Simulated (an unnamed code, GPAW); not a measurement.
## Sn2SO (model structure): second-harmonic generation and kin

How strongly does Sn2SO (model structure) double the frequency of light? The structure is a model built here, which may or may not match a known phase. It was built so: 1 of the 2 S atoms of the cell replaced by O in the P-1 structure of SnS. The cell is first relaxed with the unnamed code.

Program: GPAW 26.7.0. Level of theory: DFT, PBE, plane-wave PAW (GPAW data sets), scalar-relativistic, independent-particle second-harmonic generation. Results are calculated unless marked as measured.

### 1. The structure

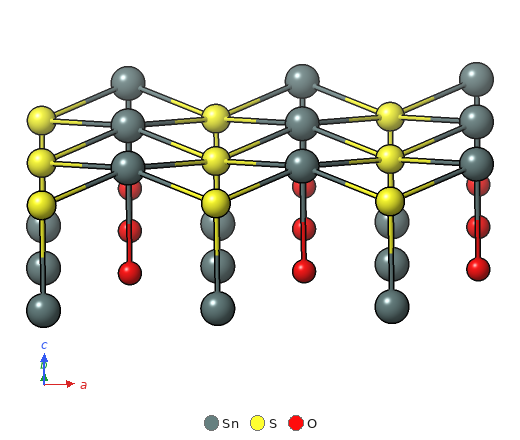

The cell as given, nearly edge on (tin teal, sulfur yellow, oxygen red). 3×3×1 cells are drawn.

Structure file:

```cif
data_structure
_symmetry_space_group_name_H-M 'P1'
_symmetry_Int_Tables_number 1
_cell_length_a 3.7927
_cell_length_b 3.7950
_cell_length_c 10.1682
_cell_angle_alpha 81.934
_cell_angle_beta 89.344
_cell_angle_gamma 89.991
_cell_volume 144.90
loop_
_atom_site_label
_atom_site_type_symbol
_atom_site_symmetry_multiplicity
_atom_site_Wyckoff_symbol
_atom_site_fract_x
_atom_site_fract_y
_atom_site_fract_z
_atom_site_occupancy
Sn1 Sn 1 a 0.74229 0.69624 0.63438 1
Sn2 Sn 1 a 0.25771 0.30376 0.36562 1
S1 S 1 a 0.24691 0.21235 0.60038 1
O1 O 1 a 0.75309 0.78765 0.39962 1
```

### 2. Relaxation

Spectra hang on bond lengths, so the cell is first brought to its minimum.

This step: DFT, PBE, plane-wave PAW, default files, scalar-relativistic, relaxation (unnamed code).

Contents of input.yaml:

```yaml
crystal:
  lattice:
    - [3.79269186, 0.0, 0.0]
    - [0.00059044, 3.79504311, 0.0]
    - [0.11645248, 1.42677266, 10.06693218]
  atoms:
    - { symbol: Sn, position: [0.74229024, 0.69623983, 0.63437818] }
    - { symbol: Sn, position: [0.25770976, 0.30376017, 0.36562182] }
    - { symbol: S, position: [0.2469116, 0.2123543, 0.60038195] }
    - { symbol: O, position: [0.7530884, 0.7876457, 0.39961805] }
kpoints:
  mp_grid: { grid: [6, 6, 3] }
scf:
  occupations: { method: fermi_dirac, width: 0.05 }
hamiltonian:
  xc: pbe
output:
  forces: true
  stress: true
relax:
  f_tol: 0.02
  max_steps: 50
  cell: {}
```

Command:

```bash
$ dft run input.yaml --threads 1 --pin off --max-ram 4096MiB --backend cpu --events-out ev --progress --plain --runs-dir out
```

Numbers of over 12 decimals in the logs are rounded to 6 here.

Log:

```text
Engine: dft, aarch64-unknown-linux-gnu
Pseudopotentials: kind: paw
Pseudopotential: Sn, paw, valence charge 14, recommended cutoff 420 eV (normal), Sn.paw
Pseudopotential: S, paw, valence charge 6, recommended cutoff 420 eV (normal), S.paw
Pseudopotential: O, paw, valence charge 6, recommended cutoff 420 eV (normal), O.paw
Functional definition: PBE
  parameter kappa = 0.804
[...]
cell:  # Å, volume = 95.8486 Å³
    - [4.640905, 0.00126039, -0.176986]
    - [0.00198366, 3.666576, 0.113790]
    - [-0.326803, 1.680432, 5.697426]
  atoms:
    - { symbol: Sn, position: [0.803764, 0.632847, 0.730929] }
    - { symbol: Sn, position: [0.390739, 0.383714, 0.236254] }
    - { symbol: S, position: [0.184131, 0.166405, 0.665165] }
    - { symbol: O, position: [0.621366, 0.817034, 0.367652] }
[key lines of the parts left out:]
SCF converged after 6 iterations
Free energy (F): -13518.492423 eV
Fermi energy:    7.270291 eV
P = ⅓ Tr σ = 0.0029 GPa (0.029 kbar)
```

Run time: 14 min. Hardware: 1 thread of Arm Neoverse V1, shared host; peak memory 0.54 GiB.

The steps of the relaxation (22 of 48):

| step | energy less that of the first step (eV) | largest force component (eV/Å) | pressure (GPa) | volume (Å³) |
| --- | --- | --- | --- | --- |
| 1 | 0.0000 | 2.2977 | 2.03 | 144.90 |
| 3 | -0.3015 | 0.2417 | 0.04 | 149.06 |
| 5 | -0.4626 | 0.6335 | 0.53 | 156.47 |
| 8 | -0.7614 | 0.1778 | -0.03 | 162.31 |
| 10 | -0.8122 | 0.5030 | 0.00 | 156.21 |
| 12 | -0.9219 | 0.2113 | -0.41 | 155.35 |
| 14 | -0.9367 | 0.1684 | -0.06 | 152.44 |
| 17 | -0.9455 | 0.0018 | 0.00 | 146.45 |
| 19 | -0.9508 | 0.0355 | 0.02 | 139.88 |
| 21 | -0.9629 | 0.1068 | 0.16 | 126.48 |
| 23 | -0.9668 | 0.6922 | 1.33 | 110.46 |
| 26 | -1.0067 | 0.1922 | 0.39 | 104.68 |
| 28 | -1.0712 | 0.1628 | 0.58 | 93.53 |
| 30 | -1.0851 | 0.1666 | 0.23 | 93.51 |
| 32 | -1.0328 | 0.3869 | -1.63 | 100.53 |
| 35* | -1.1172 | 0.0058 | 0.27 | 93.13 |
| 37 | -1.1253 | 0.0726 | -0.22 | 95.12 |
| 39 | -1.1279 | 0.0093 | 0.01 | 94.99 |
| 41* | -1.1323 | 0.0114 | 0.04 | 95.13 |
| 44 | -1.1322 | 0.0056 | -0.01 | 95.71 |
| 46* | -1.1330 | 0.0099 | 0.03 | 95.80 |
| 48* | -1.1330 | 0.0007 | 0.00 | 95.85 |

Relaxation steps marked * repeat the geometry before them on a plane-wave basis chosen anew for their cell, so energy and pressure can jump there. Other such steps can lie between the rows shown. Relaxation steps 13, 23, 32, 43 were tried and not accepted.

| cell as run | before | after | change |
| --- | --- | --- | --- |
| a (Å) | 3.793 | 4.644 | +22.5 % |
| b (Å) | 3.795 | 3.668 | -3.3 % |
| α (°) | 81.93 | 71.82 | -12.3 % |
| β (°) | 89.34 | 95.24 | +6.6 % |
| γ (°) | 89.99 | 90.02 | +0.0 % |

The atoms that moved most (Å, along periodic axes as changes of fractional coordinates times the final cell, across vacuum about the mean position):

| atom | dx | dy | dz | length |
| --- | --- | --- | --- | --- |
| Sn2 | 0.629 | 0.236 | -0.209 | 0.703 |
| O4 | -0.624 | 0.174 | 0.250 | 0.694 |
| Sn1 | 0.285 | -0.230 | -0.011 | 0.366 |
| S3 | -0.289 | -0.179 | -0.031 | 0.342 |

The relaxed structure:

```
Sn S O
1.0
     4.64090    0.00126   -0.17699
     0.00198    3.66658    0.11379
    -0.32680    1.68043    5.69743
Sn S O
2 1 1
Cartesian
  3.4926 3.5497 4.0942
  1.7369 1.8044 1.3205
  0.6375 1.7281 3.7761
  2.7652 3.6143 2.0777
```

The relaxation ends with a largest force component of 7.5e-4 eV/Å.

### 3. Ground state

First the ground state: is it a metal or has it a gap?

This step: DFT, PBE, plane-wave PAW (GPAW data sets), scalar-relativistic, ground state (GPAW 26.7.0).

Contents of gs.py:

```python
from ase import Atoms
from ase.dft.bandgap import bandgap
from gpaw import GPAW, PW, FermiDirac

atoms = Atoms(['Sn', 'Sn', 'S', 'O'],
              cell=[[4.640904974800, 0.001260388200, -0.176986189800],
                    [0.001983658000, 3.666575662000, 0.113790007500],
                    [-0.326803450900, 1.680431545300, 5.697425566900]],
              scaled_positions=[[0.803763886200, 0.632847288600, 0.730929018000],
                                [0.390738987800, 0.383713563700, 0.236253897100],
                                [0.184131311000, 0.166404855000, 0.665165489800],
                                [0.621365815000, 0.817034292800, 0.367651595100]],
              pbc=[True, True, True])
atoms.calc = GPAW(mode=PW(500), xc='PBE', kpts={'size': (5, 7, 4), 'gamma': True},
                  occupations=FermiDirac(0.05), maxiter=150, txt='gs.txt')
print('energy (eV)', atoms.get_potential_energy())
print('Fermi level (eV)', atoms.calc.get_fermi_level())
print('valence electrons', atoms.calc.get_number_of_electrons())
print('gap (eV)', bandgap(atoms.calc, output=None)[0])
print('direct gap (eV)', bandgap(atoms.calc, direct=True, output=None)[0])
atoms.calc.write('gs.gpw')
```

Command:

```bash
$ OMP_NUM_THREADS=1 python gs.py
```

Log:

```text
__  _  _
 | _ |_)|_||  |
 |__||  | ||/\| - 26.7.0

Versions:
  Python: 3.12.14
  ASE:    3.29.0
  Numpy:  2.5.5
  Scipy:  1.18.1
  Libxc:  7.0.0

Input parameters:
  mode=PW(ecut=500.0),
  kpts=MonkhorstPack(size=(5, 7, 4), gamma=True),
  maxiter=150,
  occupations=Occupations(name='fermi-dirac', width=0.05, fixmagmom=False),
  xc=XC(name='PBE')

Diagonalizing LCAO Hamiltonian
Converting LCAO to pw mode

[...]
|         12 |        -2.373 |     2.000 |
|         13 |        -0.838 |     2.000 |
[...]
|         24 |         9.624 |     0.000 |
|         25 |        11.767 |     0.000 |

Gap: 1.210 eV
Transition (v -> c):
  (s=0, k=13, n=19, [0.00, 0.43, 0.25]) -> (s=0, k=13, n=20, [0.00, 0.43, 0.25])
No difference between direct/indirect transitions

--- standard output ---
energy (eV) -20.041385
Fermi level (eV) 4.915408
valence electrons 40.0
gap (eV) 1.210442
direct gap (eV) 1.210442
[key lines of the parts left out:]
Converged in 10 steps
Free energy:     -20.041386
dipole moment: (0.804667, -2.993446, -0.760066)  # |e|*Ang
```

Hardware: 1 thread.

This step gave:

| Item | Value |
| --- | --- |
| energy | -20.04 eV |
| Fermi energy | 4.915 eV |
| gap on the k-mesh | 1.210 eV |
| direct gap on the mesh | 1.210 eV |
| electrons | 40 |

There is a gap, 1.21 eV on this mesh (points off the mesh can give less).

### 4. Momentum matrix elements

First the matrix elements, on the mesh without point-group folding.

This step: DFT, PBE, plane-wave PAW (GPAW data sets), scalar-relativistic, bands at fixed density, momentum matrix elements (GPAW 26.7.0).

Contents of nlo.py:

```python
from ase.dft.bandgap import bandgap
from gpaw import GPAW, FermiDirac
from gpaw.nlopt.matrixel import make_nlodata

calc = GPAW('gs.gpw').fixed_density(kpts={'size': (6, 8, 6), 'gamma': False}, nbands=46, convergence={'bands': 40},
                                    occupations=FermiDirac(0.001), symmetry={'point_group': False, 'time_reversal': True}, txt='nlo.txt')
print('gap (eV)', bandgap(calc, output=None)[0])
print('direct gap (eV)', bandgap(calc, direct=True, output=None)[0])
print('top band over the Fermi level (eV)', min(calc.get_eigenvalues(kpt=k)[39] for k in range(len(calc.get_ibz_k_points()))) - calc.get_fermi_level())
calc.write('nlo.gpw', mode='all')
make_nlodata('nlo.gpw', ni=8, nf=40).write('mml.npz')
```

Command:

```bash
$ OMP_NUM_THREADS=1 python nlo.py
```

Log:

```text
Diagonalizing LCAO Hamiltonian
Converting LCAO to pw mode
convergence criteria:
- Maximum integral of absolute [eigenst]ate change: 4e-08 eV^2 / valence electron
maximum number of iterations: 150

SCF iterations
|iter     |      energy | eigst |  dens |
|iter:   1||             | +3.00 |       |
|iter:   2||             | +1.65 |       |
|iter:   3||             | +0.89 |       |
[...]
|iter:  12||             | -6.11 |       |
|iter:  13||             | -6.84 |       |
|iter:  14||             | -7.42c|       |
SCF steps: 14
  __  _  _
 | _ |_)|_||  |
[...]
Versions:
  Python: 3.12.14
  ASE:    3.29.0
  Numpy:  2.5.5
  Scipy:  1.18.1
  Libxc:  7.0.0

Input parameters:
  mode=PW(ecut=500.0),
  convergence={'bands': 40},
  gpts=array([24, 20, 32]),
  kpts=MonkhorstPack(size=(6, 8, 6), gamma=False),
  maxiter=150,
  nbands=46,
  occupations=Occupations(name='fermi-dirac', width=0.001, fixmagmom=False),
  parallel={},
  symmetry=Symmetry(point_group=False),
  xc=XC(name='PBE')

--- standard output ---
gap (eV) 1.377419
direct gap (eV) 1.377419
top band over the Fermi level (eV) 15.396062
Calculating momentum matrix elements for spin channel 0.
```

Hardware: 1 thread.

This step gave:

| Property | Result |
| --- | --- |
| direct gap on the mesh | 1.377 eV |

### 5. Second-harmonic generation

The second-order response, which needs sums over three bands.

This step: DFT, PBE, plane-wave PAW (GPAW data sets), scalar-relativistic, independent-particle second-harmonic generation (GPAW 26.7.0).

Contents of shg.py:

```python
import numpy as np
from gpaw.mpi import world
from gpaw.nlopt.basic import NLOData
from gpaw.nlopt.shg import get_shg

nlodata = NLOData.load('mml.npz', comm=world)
w = np.linspace(0.05, 6, 121)
for pol in ['xxx', 'xxy', 'xxz']:
    x = get_shg(nlodata, freqs=w, eta=0.05, pol=pol, eshift=0, gauge='lg', out_name=f'shg_{pol}.npy')
    np.savetxt(f'shg_{pol}.txt', np.c_[w, x[1].real * 1e12, x[1].imag * 1e12], fmt='%.5g', header='eV, Re and Im chi(2) in pm/V')
```

Command:

```bash
$ OMP_NUM_THREADS=1 python shg.py
```

Log:

```text

--- standard output ---
Calculating SHG spectrum (in 1 cores).
Calculation in the lg gauge for element xxx.

Calculating SHG spectrum (in 1 cores).
Calculation in the lg gauge for element xxy.

Calculating SHG spectrum (in 1 cores).
Calculation in the lg gauge for element xxz.
```

Numbers from this step:

* largest chi(2) component at low energy: 74.41 pm/V
* largest chi(2) at a resonance: 1658 pm/V

Sum at mesh points, not converged in k. |χ(2)(−2ω;ω,ω)| against pump photon energy:

| pump photon energy (eV) | xxx (pm/V) | xxy (pm/V) | xxz (pm/V) |
| --- | --- | --- | --- |
| 0.5 | 115 | 11.0 | 84.6 |
| 1.0 | 877 | 8.60 | 396 |
| 1.5 | 669 | 201 | 673 |
| 2.0 | 165 | 60.4 | 647 |
| 2.5 | 566 | 42.5 | 264 |
| 3.0 | 354 | 62.6 | 162 |
| 3.5 | 170 | 39.4 | 178 |
| 4.0 | 23.1 | 29.7 | 41.4 |
| 4.5 | 89.1 | 30.4 | 20.3 |
| 5.0 | 41.0 | 20.0 | 36.3 |
| 5.5 | 41.8 | 9.99 | 10.6 |
| 6.0 | 86.3 | 24.7 | 24.1 |

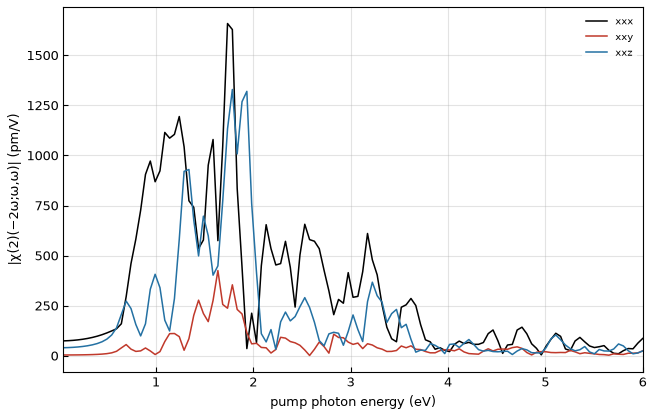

|χ(2)(−2ω;ω,ω)| against pump photon energy.

### 6. Shift current

Without inversion, absorption moves charge within the cell, which gives a direct current under uniform light.

This step: DFT, PBE, plane-wave PAW (GPAW data sets), scalar-relativistic, independent-particle shift current (GPAW 26.7.0).

Contents of shift.py:

```python
import numpy as np
from gpaw.mpi import world
from gpaw.nlopt.basic import NLOData
from gpaw.nlopt.shift import get_shift

nlodata = NLOData.load('mml.npz', comm=world)
w = np.linspace(0.0, 8, 121)
for pol in ['xxx', 'xxy', 'xxz']:
    x = get_shift(nlodata, freqs=w, eta=0.2, pol=pol, eshift=0, Etol=0.01, out_name=f'shift_{pol}.npy')
    np.savetxt(f'shift_{pol}.txt', np.c_[w, x[1].real * 1e6], fmt='%.5g', header='eV, sigma in uA/V^2')
```

Command:

```bash
$ OMP_NUM_THREADS=1 python shift.py
```

Log:

```text

--- standard output ---
Calculating shift current (in 1 cores).
Calculation for element xxx.

Calculating shift current (in 1 cores).
Calculation for element xxy.

Calculating shift current (in 1 cores).
Calculation for element xxz.
```

This step gave:

```
largest shift conductivity in size : 30.91 uA/V²
```

Sum at mesh points, not converged in k. Shift-current conductivity against photon energy; values in uA/V²:

| photon energy (eV) | xxx | xxy | xxz |
| --- | --- | --- | --- |
| 0.0 | 0 | 0 | 0 |
| 0.5 | -0.388 | 0.00884 | -0.139 |
| 1.0 | -1.15 | 0.0179 | -0.150 |
| 1.5 | -6.04 | -0.447 | 0.716 |
| 2.0 | -28.9 | -0.0575 | -11.5 |
| 2.5 | -15.8 | 1.39 | -16.0 |
| 3.0 | 16.1 | 2.51 | 0.246 |
| 3.5 | 20.2 | 0.473 | -6.72 |
| 4.0 | 8.52 | -0.538 | -9.34 |
| 4.5 | 5.70 | 0.485 | -10.1 |
| 5.0 | 6.31 | 0.0897 | -9.70 |
| 5.5 | -0.0585 | -0.254 | -6.96 |
| 6.0 | -1.91 | -2.42 | -7.38 |
| 6.5 | -4.07 | -0.950 | -5.04 |
| 7.0 | -3.22 | -0.493 | -4.57 |
| 7.5 | -1.55 | -0.111 | -4.19 |
| 8.0 | -0.241 | -0.121 | -3.90 |

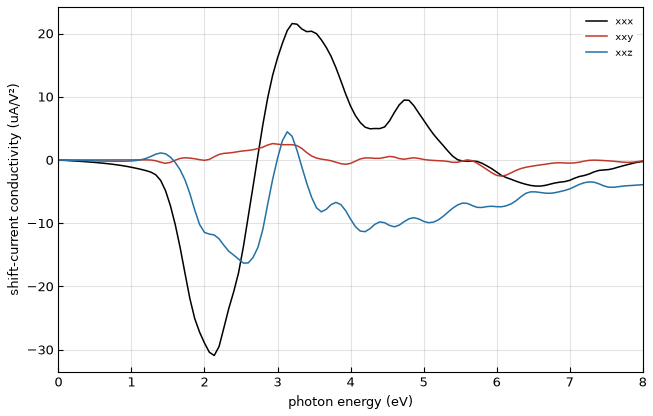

Shift-current conductivity against photon energy.

### 7. Outcome

```yaml
largest_chi_2_component_at_low_energy_second_harmonic_generation_xxx: 74.4 pm/V
largest_shift_conductivity_in_size_shift_current: 30.9 uA/V²
```

The largest component at low energy is 74.4 pm/V; the highest resonance of the components run reaches 1658 pm/V on the program's fine grid, a height that hangs on mesh and broadening. Heights and fine structure depend on the k-mesh and the broadening typed. These are independent-particle sums without local fields or excitons, and a gap that is too small makes χ(2) too large. Second-order sums converge slowly in k, and this mesh is coarse, so single components can be off by a large factor.

[Machine, clock and banner lines and Python warnings are left out of the logs.]

[Logs are printed without paths, hosts, clocks, repeated set-up lines and the standing remarks that a program may print on its own settings, such as how far it seeks lower states.]

[Hosts, paths, dates, database ids (printed as entryN), source tags and the programs' standing remarks are cut or masked in the printed files.]
